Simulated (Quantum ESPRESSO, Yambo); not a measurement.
# BeTe (F-43m): Bethe-Salpeter spectra with Yambo, part 3 of 3

Aim: the absorption spectrum of BeTe (F-43m) with electron-hole interaction, and what each part of the kernel does.

Quantum ESPRESSO 7.5 and Yambo 5.3.0; PBE and many-body steps on it, plane waves. Known limits of the many-body steps: not at the basis limit; coarse k mesh; bindings not settled in the k mesh.

So far. Step 8 (Finite momentum (q 3)): The lowest state lies at 3.450 eV.

## (11) Empty states on the mesh, 6×6×6 mesh, 80 bands

This step: Quantum ESPRESSO 7.5; DFT, PBE with spin-orbit coupling, plane waves, norm-conserving pseudopotentials.

Input file pw.in:

```
&control
  calculation = 'nscf'
  prefix = 'x'
  outdir = 'o'
  pseudo_dir = 'pseudo'
/
&system
  ibrav = 0
  nat = 2
  ntyp = 2
  ecutwfc = 88.0
  nbnd = 80
  force_symmorphic = .true.
  noncolin = .true.
  lspinorb = .true.
/
&electrons
  conv_thr = 1e-9
  electron_maxstep = 80
  diago_full_acc = .true.
  diago_thr_init = 5e-6
/
ATOMIC_SPECIES
  Be 9.012 Be.upf
  Te 127.6 Te.upf
CELL_PARAMETERS angstrom
  -0.0000000000 2.8314587876 2.8314587876
  2.8314587876 0.0000000000 2.8314587876
  2.8314587876 2.8314587876 0.0000000000
ATOMIC_POSITIONS crystal
  Be 0.0000000000 0.0000000000 0.0000000000
  Te 0.7500000000 0.7500000000 0.7500000000
K_POINTS automatic
  6 6 6 0 0 0
```

Run with:

```console
OMP_NUM_THREADS=1 mpirun -n 4 pw.x -nk 4 -in pw.in > pw.out
```

Output:

```text
[banner, memory and clock lines left out]
Program PWSCF v.7.5 starts

     Atomic positions and unit cell read from directory:
     o/x.save/

     Message from routine setup:
     using ibrav=0 with symmetry is DISCOURAGED, use correct ibrav instead

     G-vector sticks info

     bravais-lattice index     =            0
     lattice parameter (alat)  =       7.5670  a.u.
     unit-cell volume          =     306.3778 (a.u.)^3
     number of atoms/cell      =            2
     number of atomic types    =            2
     number of electrons       =        28.00
[...]
k = 0.1179 0.1179-0.1179 (  4285 PWs)   bands (ev):

  -150.2883-150.2883-107.1048-107.1048 -97.3968 -97.3968 -97.3968 -97.3968
[...]
k = 0.2357 0.2357-0.2357 (  4272 PWs)   bands (ev):

  -150.2883-150.2883-107.1048-107.1048 -97.3969 -97.3969 -97.3968 -97.3968
[...]
36.1894  36.1894  36.2328  36.2557  37.6070  37.6244  37.6437  37.6437
    39.5163  39.5163  41.6393  41.6393  41.8959  41.9204  42.0151  42.0151

          k =-0.3536-0.3536 0.3536 (  4314 PWs)   bands (ev):

     [... further k-points ...]

     highest occupied, lowest unoccupied level (ev):     8.7377   10.4720

     XML data file, pseudopotentials, collected wavefunctions
```

The job ended after 23 s (4 MPI ranks of Arm Neoverse V1, shared host; peak memory 0.46 GiB; 91 s of CPU time).

This step gave:

| Quantity | Value |
| --- | --- |
| gap | 1.734 eV |
| k of the valence top | 0, 0, 0 |
| k of the conduction bottom | 0, -0.5, -0.5 |
| least direct gap | 3.320 eV |
| k points computed | 16 |
| lowest point of the top converged band, above the valence top | 31.42 eV |

On this mesh the gap is 1.734 eV.

## (12) Conversion and set-up

This step: Yambo 5.3.0; conversion and set-up on PBE with spin-orbit coupling, plane waves, norm-conserving pseudopotentials.

Run with:

```console
(cd o/x.save; p2y > p2y.log; mv SAVE ../..); yambo > setup.log
```

Output:

```text
 Yambo, version 5.3.0

 [02] CORE Variables Setup
 =========================

  [02.01] Unit cells
  ==================

  Cell kind             :  FCC
  Atoms in the cell     :  Be  Te
  number of Be atoms    :  1
  number of Te atoms    :  1

  List of atomic masses
  Mass of Be    :  9.012000
  Mass of Te    :  127.6000

  List of atomic coordinates    : [cc]
  Be1       :  0.000000  0.000000  0.000000  order 1
  Te1       :  8.026022  8.026022  8.026022  order 2

  Alat factors          :  5.350682  5.350682  5.350682 [a.u.]
  Direct lattice volume :  306.3778 [a.u.]
[...]
Q [ 1]         [rlu]:  0.000000  0.000000  0.000000
 Q [ 2]         [rlu]: -0.51995E-17 -0.51995E-17  0.16667
 Q [ 3]         [rlu]: -0.10399E-16 -0.10399E-16  0.33333
[...]
Q [ 8]         [rlu]: -0.14756E-16  0.16667     -0.33333
 Q [ 9]         [rlu]:  0.10399E-16  0.16667     -0.16667
 Q [10]         [rlu]:  0.29714E-16  0.33333      0.33333
     [... 4 further rows ...]
 Q [15]         [rlu]:  0.166667  0.333333 -0.333333
 Q [16]         [rlu]:  0.166667 -0.500000 -0.333333

  [03.01] X indexes
  =================

   [03.01.01] Sigma indexes
   ========================

 [06] Game Over & Game summary
```

## (13) k mesh (6×6×6)

This step: Bethe-Salpeter equation on PBE with a scissors shift with spin-orbit coupling, plane waves, norm-conserving pseudopotentials.

Input file bse10.in:

```
optics
bss
bse
em1s
dipoles
rim_cut
RandQpts= 1000000
RandGvec= 1 RL
Chimod= "HARTREE"
BSKmod= "SEX"
BSEmod= "resonant"
BSSmod= "d"
BSENGexx= 30 Ry
BSENGBlk= 4 Ry
% BSEQptR
 1 | 1 |
%
% BSEBands
 25 | 34 |
%
% BEnRange
 0 | 7 | eV
%
% BDmRange
 0.1 | 0.1 | eV
%
BEnSteps= 141
% BLongDir
 1 | 0 | 0 |
%
% BndsRnXs
 1 | 80 |
%
NGsBlkXs= 4 Ry
% LongDrXs
 1 | 1 | 1 |
%
% KfnQP_E
 1.004 | 1.0 | 1.0 |
%
WRbsWF
```

Run with:

```console
OMP_NUM_THREADS=2 mpirun -n 2 yambo -F bse10.in -J bse10 -C bse10 > bse10.log
```

Output:

```text
 Yambo, version 5.3.0

 [02] CORE Variables Setup
 =========================

  [... cell, symmetries and grids as in the set-up ...]

  [02.05] Energies & Occupations
  ==============================

  [X] === General ===
  [X] Electronic Temperature                        :  0.000000  0.000000 [eV K]
  [X] Bosonic    Temperature                        :  0.000000  0.000000 [eV K]
  [X] Finite Temperature mode                       : no
  [X] El. density                                   :  0.61673E+24 [cm-3]
[...]
[08.01.04] Independent Particles properties @q1
   ===============================================

   ==========================================================

   [BSE] Exchange components :   893
   [BSE] Correlation components :   59  259

    [08.01.05.01] Screened interaction header I/O
    =============================================

    [08.01.05.02] Main kernel loop
    ==============================

    [08.01.05.03] Wave-Function Phases
    ==================================

    [BSE] WF phases found       :  56.45833 [o/o]

   [08.01.06] BSE solver(s) @q1
   ============================

   [08.01.07] Diago Solver @q1
   ===========================

 [11] Game Over & Game summary
```

Numbers from this step:

```
transitions in the window                                      : 5184
direct gap of the transition levels                            : 4.324 eV
lowest state                                                   : 4.074 eV
first strong exciton (over a fiftieth of the strongest listed) : 4.081 eV
binding of the lowest state below the direct gap               : 0.2497 eV
Coulomb term of one mesh cell                                  : 0.2586 eV
```

The binding is 0.97 times the screened Coulomb term of one mesh cell (0.26 eV), so it is not shown settled.

The lowest state lies at 4.074 eV, 0.250 eV under the direct gap.

The window of bands is narrower than in the first exciton run, so this row is not like for like with it.

## (14) The runs together

```
                                   run   mesh  transitions  broadening (eV)  direct gap (eV)  lowest state (eV)  binding (eV)  mesh cell's term (eV)  tallest peak (eV)  height
                              excitons  4×4×4         3072              0.1            4.324              3.976         0.347                  0.315               5.50    41.9
                   beyond Tamm-Dancoff  4×4×4         1536              0.1            4.324              4.000         0.323                  0.315               5.50    39.6
                 finite momentum (q 2)  4×4×4         1536              0.1                -              3.668             -                      -               6.40    11.3
                 finite momentum (q 3)  4×4×4         1536              0.1                -              3.450             -                      -               5.70   0.942
RPA with local fields (no direct term)  4×4×4         3072              0.1            4.324                  -             -                      -               6.05    63.2
                        k mesh (6×6×6)  6×6×6         5184              0.1            4.324              4.074         0.250                  0.259               5.30    30.2
```

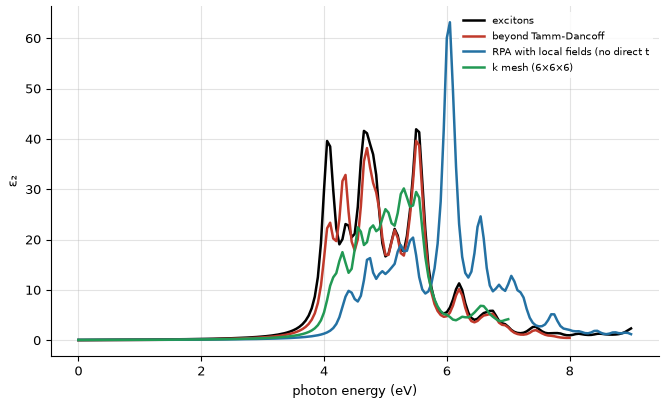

The spectra of the runs.

## (15) Summary of results

* excitons: lowest state 3.976 eV (not settled in the k mesh)
* beyond Tamm-Dancoff: lowest state 4.000 eV (not settled in the k mesh)
* finite momentum (q 2): lowest state 3.668 eV (not settled in the k mesh)
* finite momentum (q 3): lowest state 3.450 eV (not settled in the k mesh)
* RPA with local fields (no direct term): tallest peak 6.0 eV
* k mesh (6×6×6): lowest state 4.074 eV (not settled in the k mesh)

What this shows: On the 4×4×4 mesh the lowest exciton lies at 3.976 eV, 0.347 eV below the direct gap; one cell of the mesh carries a screened Coulomb term of 0.31 eV, so this binding is not shown settled. That state is dark or weak; the first strong one lies at 4.009 eV. Bindings below are those of the lowest state. Beyond Tamm-Dancoff, against «excitons (4×4×4)»: the lowest state moves by +0.024 eV (keys changed: BSEBands, BSEmod, BEnRange, BEnSteps and the band window). Finite momentum (q 2), against «excitons (4×4×4)»: the lowest state moves by −0.309 eV (keys changed: BSEBands, BSEQptR, BEnRange, BEnSteps and the band window). Finite momentum (q 3), against «excitons (4×4×4)»: the lowest state moves by −0.527 eV (keys changed: BSEBands, BSEQptR, BEnRange, BEnSteps and the band window). RPA with local fields (no direct term), against «excitons (4×4×4)»: the tallest peak goes from 5.50 eV to 6.05 eV (keys changed: BSKmod, BSSmod and BSHayTrs). k mesh (6×6×6), against «excitons (4×4×4)»: the lowest state moves by +0.097 eV (keys changed: BndsRnXs, NGsBlkXs, BSEBands, BSENGBlk, BEnRange, BEnSteps, the mesh and the band window). Lines within a few meV of each other can be one level split by numerical noise, or distinct levels. Screening is static and electronic alone, and only transitions inside the band window count. The 4×4×4 mesh is coarse for this cell, which bears on the long-range parts of exchange and screening.

[Paths, hosts, dates, memory and timing lines, banners, echoed tables and standing remarks are left out of the program output.]

[Logs are printed without paths, hosts, clocks, repeated set-up lines and the standing remarks that a program may print on its own settings, such as how far it seeks lower states.]

[Runs of the session that timed out or met a known fault of the program may be left out.]

[Hosts, paths, dates, database ids (printed as entryN), source tags and the programs' standing remarks are cut or masked in the printed files.]
